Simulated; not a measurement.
# BHF (doublet): wB97M-V, B2PLYP, RPA-PBE over vertical spin and charge gaps and displaced geometries, cc-pVDZ

Aim: run BHF (doublet) with these functionals over vertical spin and charge gaps and displaced geometries, and hold them against the top wave-function level at the same points.

Program: an electronic-structure code, Gaussian basis. Level of theory: cc-pVDZ, all electrons in the functionals, frozen cores in the correlation of double hybrids and RPA. These are calculated values, not measurements.

To be run: wB97M-V, B2PLYP, RPA-PBE, at charge 0, doublet; charge 0, quartet; charge 1, singlet; charge 1, triplet; displaced geometry v1; displaced geometry v2.

31 further runs of the same task are left out: 12 for a known fault of the program, 8 that didn't finish, 11 set aside as unsound or not needed. Runs told in other sessions of the task aren't counted.

### 1 The geometry

The geometry is a PBE0/def2-TZVP stationary point (not a proven minimum).

3 atoms, charge 0, spin multiplicity 2.

Atoms are counted from 1 here; the program's logs count them from 0.

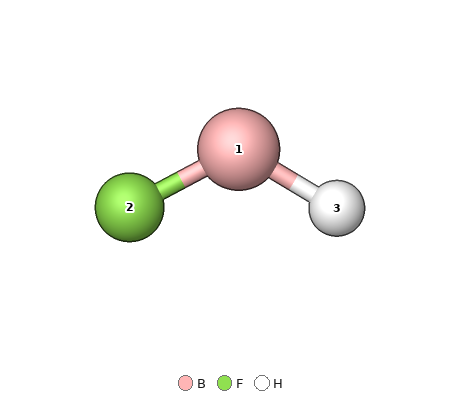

The geometry (boron pink, fluorine green, hydrogen white); atoms are numbered from 1 in the order of the file.

No dispersion term is added; wB97M-V holds VV10 nonlocal correlation.

The geometry shown and the zero of energy belong to the point charge 0, doublet. The yardstick, UCCSDT(Q), and other wave-function levels (R restricted, U unrestricted, valence and pair active spaces) come from earlier runs.

### 2 wB97M-V, charge 0, doublet

in.yaml reads:

```yaml
crystal:
  periodic: [false, false, false]
  atoms:
    - {symbol: B, position_ang: [0.000000, -0.193343, 0.758138]}
    - {symbol: F, position_ang: [0.000000, 0.073312, -0.515115]}
    - {symbol: H, position_ang: [0.000000, 0.691921, 1.577603]}
basis:
  gaussian: {orbitals: cc-pVDZ}
magnetization: {spin_polarized: true, initial_magnetization: 1}
hamiltonian: {xc: {name: wB97M-V}}
output: {forces: true, orbitals: {seedname: orbitals}}
```

The run is started by

```
dft run in.yaml --threads 1 --pin off --events-out ev --progress --plain --max-ram 2393MiB
```

The program printed:

```text
Functional definition: wB97M-V
  name "wB97M-V"
  cite "Mardirossian & Head-Gordon, J. Chem. Phys. 144, 214110 (2016) doi:10.1063/1.4952647"
  cite "Becke, J. Chem. Phys. 107, 8554 (1997) doi:10.1063/1.475007"
  cite "Vydrov & Van Voorhis, J. Chem. Phys. 133, 244103 (2010) doi:10.1063/1.3521275"
  # Of w^i u^j: cxij and so on, Table III.
  parameter omega = 0.3/bohr
  parameter cx = 0.15
  parameter cx01 = 1.007
  parameter cx10 = 0.259
  parameter css00 = 0.443
  parameter css04 = -1.437
  parameter css10 = -4.535
  parameter css20 = -3.390
  parameter css43 = 4.278
  parameter cos00 = 1.000
  parameter cos10 = 1.358
  parameter cos20 = 2.924
  parameter cos21 = -8.812
  parameter cos60 = -1.390
  parameter cos61 = 9.142
  parameter b = 6.0
  parameter c = 0.01
  gx(w, u) = 1 - cx + cx01*u + cx10*w
  gss(w, u) = css00 + css04*u^4 + css10*w + css20*w^2 + css43*w^4*u^3
  gos(w, u) = cos00 + cos10*w + (cos20 + cos21*u)*w^2 + (cos60 + cos61*u)*w^6
  exchange = spin_sum(e_x_unif_sr(omega)*gx(b97_w, b97_u_x)) + cx*exact_x_sr(omega) + exact_x_lr(omega)
  correlation = spin_sum(e_c_pw_mod_same_spin*gss(b97_w, b97_u_same))
      + integral(e_c_pw_mod_opposite_spin*gos(b97_w_opposite, b97_u_opposite)) + vv10(b, c)
304 factors; integrals over basis functions are off by at most 9.0e-4 eV
88 factors; integrals over basis functions are off by at most 1.2e-5 eV
mean field evaluation 1: about -3406.1300 eV, gradient 1.5e1 eV
mean field evaluation 2: about -3406.1418 eV, gradient 1.8e1 eV
mean field evaluation 4: about -3407.0691 eV, gradient 3.4e-1 eV
mean field evaluation 8: about -3407.0724 eV, gradient 2.5e-2 eV
mean field -3407.07243977 eV, -125.2076027648 hartree, gradient 7.5e-5 eV, S^2 0.751076; 0 other end points of the search recorded, 0 dependent functions left out
the calculation of the forces begins
reference -3407.07246631 eV, -125.2076037402 hartree; 8, 7 occupied and 25, 26 virtual orbitals, 304 factors
Total energy: -3407.07246631 eV, -125.2076037402 hartree
Atom 0 at     0.000000    -0.193343     0.758138 Å, force     0.000000    -0.343839     0.621610 eV/Å
Atom 1 at     0.000000     0.073312    -0.515115 Å, force    -0.000000     0.168559    -0.774801 eV/Å
Atom 2 at     0.000000     0.691921     1.577603 Å, force    -0.000000     0.175280     0.153191 eV/Å
Dipole moment:     0.000000     0.073938     0.056517 e Å
```

It took 2.5 s on 1 thread of Arm Neoverse V1, shared host.

From the report: ⟨S²⟩ of the determinant 0.751 (pure doublet: 0.75).

### 3 wB97M-V, charge 0, quartet

Changes to in.yaml since step 2:

```diff
@@ -8,3 +8,3 @@
   gaussian: {orbitals: cc-pVDZ}
-magnetization: {spin_polarized: true, initial_magnetization: 1}
+magnetization: {spin_polarized: true, initial_magnetization: 3}
 hamiltonian: {xc: {name: wB97M-V}}
```

Same command.

The program printed:

```text
Functional definition: wB97M-V
  name "wB97M-V"
  cite "Mardirossian & Head-Gordon, J. Chem. Phys. 144, 214110 (2016) doi:10.1063/1.4952647"
  cite "Becke, J. Chem. Phys. 107, 8554 (1997) doi:10.1063/1.475007"
  cite "Vydrov & Van Voorhis, J. Chem. Phys. 133, 244103 (2010) doi:10.1063/1.3521275"
  # Of w^i u^j: cxij and so on, Table III.
  parameter omega = 0.3/bohr
  parameter cx = 0.15
  parameter cx01 = 1.007
  parameter cx10 = 0.259
  parameter css00 = 0.443
  parameter css04 = -1.437
  parameter css10 = -4.535
  parameter css20 = -3.390
  parameter css43 = 4.278
  parameter cos00 = 1.000
  parameter cos10 = 1.358
  parameter cos20 = 2.924
  parameter cos21 = -8.812
  parameter cos60 = -1.390
  parameter cos61 = 9.142
  parameter b = 6.0
  parameter c = 0.01
  gx(w, u) = 1 - cx + cx01*u + cx10*w
  gss(w, u) = css00 + css04*u^4 + css10*w + css20*w^2 + css43*w^4*u^3
  gos(w, u) = cos00 + cos10*w + (cos20 + cos21*u)*w^2 + (cos60 + cos61*u)*w^6
  exchange = spin_sum(e_x_unif_sr(omega)*gx(b97_w, b97_u_x)) + cx*exact_x_sr(omega) + exact_x_lr(omega)
  correlation = spin_sum(e_c_pw_mod_same_spin*gss(b97_w, b97_u_same))
      + integral(e_c_pw_mod_opposite_spin*gos(b97_w_opposite, b97_u_opposite)) + vv10(b, c)
304 factors; integrals over basis functions are off by at most 9.0e-4 eV
88 factors; integrals over basis functions are off by at most 1.2e-5 eV
mean field evaluation 1: about -3398.0469 eV, gradient 1.0e1 eV
mean field evaluation 2: about -3398.6189 eV, gradient 1.4e1 eV
mean field evaluation 4: about -3399.3835 eV, gradient 1.7e0 eV
mean field evaluation 8: about -3399.4715 eV, gradient 1.4e-1 eV
mean field evaluation 16: about -3399.4727 eV, gradient 7.0e-4 eV
mean field -3399.47268891 eV, -124.9283170721 hartree, gradient 3.7e-5 eV, S^2 3.753237; 0 other end points of the search recorded, 0 dependent functions left out
the calculation of the forces begins
reference -3399.47271533 eV, -124.9283180431 hartree; 9, 6 occupied and 24, 27 virtual orbitals, 304 factors
Total energy: -3399.47271533 eV, -124.9283180431 hartree
Atom 0 at     0.000000    -0.193343     0.758138 Å, force     0.000000    -6.206855     1.760956 eV/Å
Atom 1 at     0.000000     0.073312    -0.515115 Å, force    -0.000000     2.202998    -3.289577 eV/Å
Atom 2 at     0.000000     0.691921     1.577603 Å, force    -0.000000     4.003857     1.528621 eV/Å
Dipole moment:     0.000000     0.328590     0.208942 e Å
```

It took 3.3 s on 1 thread of Arm Neoverse V1, shared host.

From the report: ⟨S²⟩ of the determinant 3.753 (pure quartet: 3.75).

From charge 0, doublet: +7.600 eV.

### 4 wB97M-V, charge 1, singlet

Changes to in.yaml since step 3:

```diff
@@ -8,4 +8,4 @@
   gaussian: {orbitals: cc-pVDZ}
-magnetization: {spin_polarized: true, initial_magnetization: 3}
+total_charge: 1
 hamiltonian: {xc: {name: wB97M-V}}
-output: {forces: true, orbitals: {seedname: orbitals}}
+output: {orbitals: {seedname: orbitals}}
```

Launched as before.

The program printed:

```text
Functional definition: wB97M-V
  name "wB97M-V"
  cite "Mardirossian & Head-Gordon, J. Chem. Phys. 144, 214110 (2016) doi:10.1063/1.4952647"
  cite "Becke, J. Chem. Phys. 107, 8554 (1997) doi:10.1063/1.475007"
  cite "Vydrov & Van Voorhis, J. Chem. Phys. 133, 244103 (2010) doi:10.1063/1.3521275"
  # Of w^i u^j: cxij and so on, Table III.
  parameter omega = 0.3/bohr
  parameter cx = 0.15
  parameter cx01 = 1.007
  parameter cx10 = 0.259
  parameter css00 = 0.443
  parameter css04 = -1.437
  parameter css10 = -4.535
  parameter css20 = -3.390
  parameter css43 = 4.278
  parameter cos00 = 1.000
  parameter cos10 = 1.358
  parameter cos20 = 2.924
  parameter cos21 = -8.812
  parameter cos60 = -1.390
  parameter cos61 = 9.142
  parameter b = 6.0
  parameter c = 0.01
  gx(w, u) = 1 - cx + cx01*u + cx10*w
  gss(w, u) = css00 + css04*u^4 + css10*w + css20*w^2 + css43*w^4*u^3
  gos(w, u) = cos00 + cos10*w + (cos20 + cos21*u)*w^2 + (cos60 + cos61*u)*w^6
  exchange = spin_sum(e_x_unif_sr(omega)*gx(b97_w, b97_u_x)) + cx*exact_x_sr(omega) + exact_x_lr(omega)
  correlation = spin_sum(e_c_pw_mod_same_spin*gss(b97_w, b97_u_same))
      + integral(e_c_pw_mod_opposite_spin*gos(b97_w_opposite, b97_u_opposite)) + vv10(b, c)
348 factors; their error is unknown
88 factors; integrals over basis functions are off by at most 1.2e-5 eV
mean field evaluation 1: about -3388.0980 eV, gradient 7.7e1 eV
mean field evaluation 2: about -3362.3282 eV, gradient 1.5e2 eV
mean field evaluation 4: about -3398.1277 eV, gradient 9.7e-1 eV
mean field evaluation 8: about -3398.1201 eV, gradient 1.5e-2 eV
mean field -3398.12011738 eV, -124.8786109852 hartree, gradient 1.9e-5 eV, S^2 0.000000; 0 other end points of the search recorded, 0 dependent functions left out
reference -3398.12014318 eV, -124.8786119333 hartree; 7, 7 occupied and 26, 26 virtual orbitals, 348 factors
Total energy: -3398.12014318 eV, -124.8786119333 hartree
```

Wall time 1.2 s (1 thread of Arm Neoverse V1, shared host).

From charge 0, doublet: +8.952 eV.

### 5 wB97M-V, charge 1, triplet

Changes to in.yaml since step 4:

```diff
@@ -9,3 +9,4 @@
 total_charge: 1
+magnetization: {spin_polarized: true, initial_magnetization: 2}
 hamiltonian: {xc: {name: wB97M-V}}
-output: {orbitals: {seedname: orbitals}}
+output: {forces: true, orbitals: {seedname: orbitals}}
```

The command is unchanged.

The program printed:

```text
Functional definition: wB97M-V
  name "wB97M-V"
  cite "Mardirossian & Head-Gordon, J. Chem. Phys. 144, 214110 (2016) doi:10.1063/1.4952647"
  cite "Becke, J. Chem. Phys. 107, 8554 (1997) doi:10.1063/1.475007"
  cite "Vydrov & Van Voorhis, J. Chem. Phys. 133, 244103 (2010) doi:10.1063/1.3521275"
  # Of w^i u^j: cxij and so on, Table III.
  parameter omega = 0.3/bohr
  parameter cx = 0.15
  parameter cx01 = 1.007
  parameter cx10 = 0.259
  parameter css00 = 0.443
  parameter css04 = -1.437
  parameter css10 = -4.535
  parameter css20 = -3.390
  parameter css43 = 4.278
  parameter cos00 = 1.000
  parameter cos10 = 1.358
  parameter cos20 = 2.924
  parameter cos21 = -8.812
  parameter cos60 = -1.390
  parameter cos61 = 9.142
  parameter b = 6.0
  parameter c = 0.01
  gx(w, u) = 1 - cx + cx01*u + cx10*w
  gss(w, u) = css00 + css04*u^4 + css10*w + css20*w^2 + css43*w^4*u^3
  gos(w, u) = cos00 + cos10*w + (cos20 + cos21*u)*w^2 + (cos60 + cos61*u)*w^6
  exchange = spin_sum(e_x_unif_sr(omega)*gx(b97_w, b97_u_x)) + cx*exact_x_sr(omega) + exact_x_lr(omega)
  correlation = spin_sum(e_c_pw_mod_same_spin*gss(b97_w, b97_u_same))
      + integral(e_c_pw_mod_opposite_spin*gos(b97_w_opposite, b97_u_opposite)) + vv10(b, c)
303 factors; integrals over basis functions are off by at most 9.0e-4 eV
88 factors; integrals over basis functions are off by at most 1.2e-5 eV
mean field evaluation 1: about -3381.7328 eV, gradient 5.4e1 eV
mean field evaluation 2: about -3353.0084 eV, gradient 1.1e2 eV
mean field evaluation 4: about -3392.1694 eV, gradient 1.9e0 eV
mean field evaluation 8: about -3392.2044 eV, gradient 2.6e-1 eV
mean field evaluation 16: about -3392.2068 eV, gradient 1.4e-4 eV
mean field -3392.20682976 eV, -124.6613016733 hartree, gradient 2.3e-5 eV, S^2 2.004848; 0 other end points of the search recorded, 0 dependent functions left out
the calculation of the forces begins
reference -3392.20685541 eV, -124.6613026160 hartree; 8, 6 occupied and 25, 27 virtual orbitals, 303 factors
Total energy: -3392.20685541 eV, -124.6613026160 hartree
Atom 0 at     0.000000    -0.193343     0.758138 Å, force     0.000000    -5.809841    -1.738798 eV/Å
Atom 1 at     0.000000     0.073312    -0.515115 Å, force    -0.000000     1.588282     0.165156 eV/Å
Atom 2 at     0.000000     0.691921     1.577603 Å, force    -0.000000     4.221558     1.573642 eV/Å
Dipole moment:     0.000000     0.162047     0.805104 e Å
```

It took 3 s on 1 thread of Arm Neoverse V1, shared host.

From the report: ⟨S²⟩ of the determinant 2.005 (pure triplet: 2.00).

From charge 0, doublet: +14.866 eV.

### 6 wB97M-V, displaced geometry v1

in.yaml reads:

```yaml
crystal:
  periodic: [false, false, false]
  atoms:
    - {symbol: B, position_ang: [-0.001028, -0.184803, 0.766772]}
    - {symbol: F, position_ang: [-0.001861, 0.065709, -0.517634]}
    - {symbol: H, position_ang: [0.046103, 0.743628, 1.532471]}
basis:
  gaussian: {orbitals: cc-pVDZ}
magnetization: {spin_polarized: true, initial_magnetization: 1}
hamiltonian: {xc: {name: wB97M-V}}
output: {orbitals: {seedname: orbitals}}
```

Same command.

The program printed:

```text
Functional definition: wB97M-V
  name "wB97M-V"
  cite "Mardirossian & Head-Gordon, J. Chem. Phys. 144, 214110 (2016) doi:10.1063/1.4952647"
  cite "Becke, J. Chem. Phys. 107, 8554 (1997) doi:10.1063/1.475007"
  cite "Vydrov & Van Voorhis, J. Chem. Phys. 133, 244103 (2010) doi:10.1063/1.3521275"
  # Of w^i u^j: cxij and so on, Table III.
  parameter omega = 0.3/bohr
  parameter cx = 0.15
  parameter cx01 = 1.007
  parameter cx10 = 0.259
  parameter css00 = 0.443
  parameter css04 = -1.437
  parameter css10 = -4.535
  parameter css20 = -3.390
  parameter css43 = 4.278
  parameter cos00 = 1.000
  parameter cos10 = 1.358
  parameter cos20 = 2.924
  parameter cos21 = -8.812
  parameter cos60 = -1.390
  parameter cos61 = 9.142
  parameter b = 6.0
  parameter c = 0.01
  gx(w, u) = 1 - cx + cx01*u + cx10*w
  gss(w, u) = css00 + css04*u^4 + css10*w + css20*w^2 + css43*w^4*u^3
  gos(w, u) = cos00 + cos10*w + (cos20 + cos21*u)*w^2 + (cos60 + cos61*u)*w^6
  exchange = spin_sum(e_x_unif_sr(omega)*gx(b97_w, b97_u_x)) + cx*exact_x_sr(omega) + exact_x_lr(omega)
  correlation = spin_sum(e_c_pw_mod_same_spin*gss(b97_w, b97_u_same))
      + integral(e_c_pw_mod_opposite_spin*gos(b97_w_opposite, b97_u_opposite)) + vv10(b, c)
304 factors; integrals over basis functions are off by at most 9.1e-4 eV
88 factors; integrals over basis functions are off by at most 1.2e-5 eV
mean field evaluation 1: about -3406.1131 eV, gradient 1.5e1 eV
mean field evaluation 2: about -3406.1086 eV, gradient 1.8e1 eV
mean field evaluation 4: about -3407.0698 eV, gradient 3.5e-1 eV
mean field evaluation 8: about -3407.0732 eV, gradient 2.6e-2 eV
mean field -3407.07316727 eV, -125.2076294999 hartree, gradient 7.9e-5 eV, S^2 0.751102; 0 other end points of the search recorded, 0 dependent functions left out
reference -3407.07319374 eV, -125.2076304729 hartree; 8, 7 occupied and 25, 26 virtual orbitals, 304 factors
Total energy: -3407.07319374 eV, -125.2076304729 hartree
```

It took 2.1 s on 1 thread of Arm Neoverse V1, shared host.

From the report: ⟨S²⟩ of the determinant 0.751 (pure doublet: 0.75).

From charge 0, doublet: -0.001 eV.

### 7 wB97M-V, displaced geometry v2

in.yaml reads:

```yaml
crystal:
  periodic: [false, false, false]
  atoms:
    - {symbol: B, position_ang: [0.104529, -0.197719, 0.750879]}
    - {symbol: F, position_ang: [-0.060345, 0.077310, -0.510780]}
    - {symbol: H, position_ang: [0.016275, 0.663495, 1.573758]}
basis:
  gaussian: {orbitals: cc-pVDZ}
magnetization: {spin_polarized: true, initial_magnetization: 1}
hamiltonian: {xc: {name: wB97M-V}}
output: {forces: true, orbitals: {seedname: orbitals}}
```

The command is unchanged.

The program printed:

```text
Functional definition: wB97M-V
  name "wB97M-V"
  cite "Mardirossian & Head-Gordon, J. Chem. Phys. 144, 214110 (2016) doi:10.1063/1.4952647"
  cite "Becke, J. Chem. Phys. 107, 8554 (1997) doi:10.1063/1.475007"
  cite "Vydrov & Van Voorhis, J. Chem. Phys. 133, 244103 (2010) doi:10.1063/1.3521275"
  # Of w^i u^j: cxij and so on, Table III.
  parameter omega = 0.3/bohr
  parameter cx = 0.15
  parameter cx01 = 1.007
  parameter cx10 = 0.259
  parameter css00 = 0.443
  parameter css04 = -1.437
  parameter css10 = -4.535
  parameter css20 = -3.390
  parameter css43 = 4.278
  parameter cos00 = 1.000
  parameter cos10 = 1.358
  parameter cos20 = 2.924
  parameter cos21 = -8.812
  parameter cos60 = -1.390
  parameter cos61 = 9.142
  parameter b = 6.0
  parameter c = 0.01
  gx(w, u) = 1 - cx + cx01*u + cx10*w
  gss(w, u) = css00 + css04*u^4 + css10*w + css20*w^2 + css43*w^4*u^3
  gos(w, u) = cos00 + cos10*w + (cos20 + cos21*u)*w^2 + (cos60 + cos61*u)*w^6
  exchange = spin_sum(e_x_unif_sr(omega)*gx(b97_w, b97_u_x)) + cx*exact_x_sr(omega) + exact_x_lr(omega)
  correlation = spin_sum(e_c_pw_mod_same_spin*gss(b97_w, b97_u_same))
      + integral(e_c_pw_mod_opposite_spin*gos(b97_w_opposite, b97_u_opposite)) + vv10(b, c)
304 factors; integrals over basis functions are off by at most 8.9e-4 eV
88 factors; integrals over basis functions are off by at most 1.2e-5 eV
mean field evaluation 1: about -3406.1283 eV, gradient 1.5e1 eV
mean field evaluation 2: about -3406.1403 eV, gradient 1.8e1 eV
mean field evaluation 4: about -3407.0652 eV, gradient 3.4e-1 eV
mean field evaluation 8: about -3407.0685 eV, gradient 2.5e-2 eV
mean field -3407.06851623 eV, -125.2074585773 hartree, gradient 8.1e-5 eV, S^2 0.751065; 0 other end points of the search recorded, 0 dependent functions left out
the calculation of the forces begins
reference -3407.06854274 eV, -125.2074595518 hartree; 8, 7 occupied and 25, 26 virtual orbitals, 304 factors
Total energy: -3407.06854274 eV, -125.2074595518 hartree
Atom 0 at     0.104529    -0.197719     0.750879 Å, force     0.124686    -0.482527     0.378057 eV/Å
Atom 1 at    -0.060345     0.077310    -0.510780 Å, force    -0.093188     0.132741    -0.760744 eV/Å
Atom 2 at     0.016275     0.663495     1.573758 Å, force    -0.031499     0.349786     0.382687 eV/Å
Dipole moment:    -0.008022     0.071943     0.061497 e Å
```

Run time: 2.5 s. Hardware: 1 thread of Arm Neoverse V1, shared host.

From the report: ⟨S²⟩ of the determinant 0.751 (pure doublet: 0.75).

From charge 0, doublet: +0.004 eV.

### 8 B2PLYP, charge 0, doublet

in.yaml reads:

```yaml
crystal:
  periodic: [false, false, false]
  atoms:
    - {symbol: B, position_ang: [0.000000, -0.193343, 0.758138]}
    - {symbol: F, position_ang: [0.000000, 0.073312, -0.515115]}
    - {symbol: H, position_ang: [0.000000, 0.691921, 1.577603]}
basis:
  gaussian: {orbitals: cc-pVDZ}
magnetization: {spin_polarized: true, initial_magnetization: 1}
hamiltonian: {xc: {name: B2PLYP}}
correlation: {electrons: outside_noble_gas}
```

The command is unchanged.

The program printed:

```text
Functional definition: B2PLYP
  name "B2PLYP"
  cite "Grimme, J. Chem. Phys. 124, 034108 (2006) doi:10.1063/1.2148954"
  cite "Becke, Phys. Rev. A 38, 3098 (1988) doi:10.1103/PhysRevA.38.3098"
  cite "Lee, Yang & Parr, Phys. Rev. B 37, 785 (1988) doi:10.1103/PhysRevB.37.785"
  parameter a = 0.53
  parameter c = 0.27
  exchange = (1 - a)*b88_x + a*exact_x
  correlation = (1 - c)*lyp_c + c*(mp2_os + mp2_ss)
304 factors; integrals over basis functions are off by at most 9.0e-4 eV
mean field evaluation 1: about -3402.4162 eV, gradient 1.4e1 eV
mean field evaluation 2: about -3402.4166 eV, gradient 1.4e1 eV
mean field evaluation 4: about -3403.2345 eV, gradient 1.3e0 eV
mean field evaluation 8: about -3403.2561 eV, gradient 2.4e-2 eV
mean field evaluation 16: about -3403.2561 eV, gradient 7.1e-6 eV
mean field -3403.25611028 eV, -125.0673552428 hartree, gradient 7.1e-6 eV, S^2 0.752074; 0 other end points of the search recorded, 0 dependent functions left out
2 core orbitals not correlated: weight in the atoms' cores, before any rotation towards them, 1.000 or more for the frozen orbitals, at most 0.000 for the correlated occupied ones
reference -3403.25621102 eV, -125.0673589451 hartree; 6, 5 occupied and 25, 26 virtual orbitals, 304 factors
second order -8.26201110 eV of doubles, -0.00000000 eV of singles
Total energy: -3405.48695402 eV, -125.1493372382 hartree
```

It took 0.66 s on 1 thread of Arm Neoverse V1, shared host.

From the report: ⟨S²⟩ of the determinant 0.752 (pure doublet: 0.75).

### 9 B2PLYP, charge 0, quartet

Changes to in.yaml since step 8:

```diff
@@ -8,3 +8,3 @@
   gaussian: {orbitals: cc-pVDZ}
-magnetization: {spin_polarized: true, initial_magnetization: 1}
+magnetization: {spin_polarized: true, initial_magnetization: 3}
 hamiltonian: {xc: {name: B2PLYP}}
```

Same command.

The program printed:

```text
Functional definition: B2PLYP
  name "B2PLYP"
  cite "Grimme, J. Chem. Phys. 124, 034108 (2006) doi:10.1063/1.2148954"
  cite "Becke, Phys. Rev. A 38, 3098 (1988) doi:10.1103/PhysRevA.38.3098"
  cite "Lee, Yang & Parr, Phys. Rev. B 37, 785 (1988) doi:10.1103/PhysRevB.37.785"
  parameter a = 0.53
  parameter c = 0.27
  exchange = (1 - a)*b88_x + a*exact_x
  correlation = (1 - c)*lyp_c + c*(mp2_os + mp2_ss)
304 factors; integrals over basis functions are off by at most 9.0e-4 eV
mean field evaluation 1: about -3394.4176 eV, gradient 1.1e1 eV
mean field evaluation 2: about -3394.4190 eV, gradient 1.1e1 eV
mean field evaluation 4: about -3395.6258 eV, gradient 3.4e0 eV
mean field evaluation 8: about -3395.9090 eV, gradient 1.3e-1 eV
mean field evaluation 16: about -3395.9099 eV, gradient 2.9e-4 eV
mean field -3395.90987796 eV, -124.7973861847 hartree, gradient 2.4e-6 eV, S^2 3.755289; 0 other end points of the search recorded, 0 dependent functions left out
2 core orbitals not correlated: weight in the atoms' cores, before any rotation towards them, 1.000 or more for the frozen orbitals, at most 0.000 for the correlated occupied ones
reference -3395.90997869 eV, -124.7973898864 hartree; 7, 4 occupied and 24, 27 virtual orbitals, 304 factors
second order -7.82738059 eV of doubles, -0.00000000 eV of singles
Total energy: -3398.02337145 eV, -124.8750556378 hartree
```

Run time: 0.75 s. Hardware: 1 thread of Arm Neoverse V1, shared host.

From the report: ⟨S²⟩ of the determinant 3.755 (pure quartet: 3.75).

From charge 0, doublet: +7.464 eV.

(Part 1 of 2 ends here.)
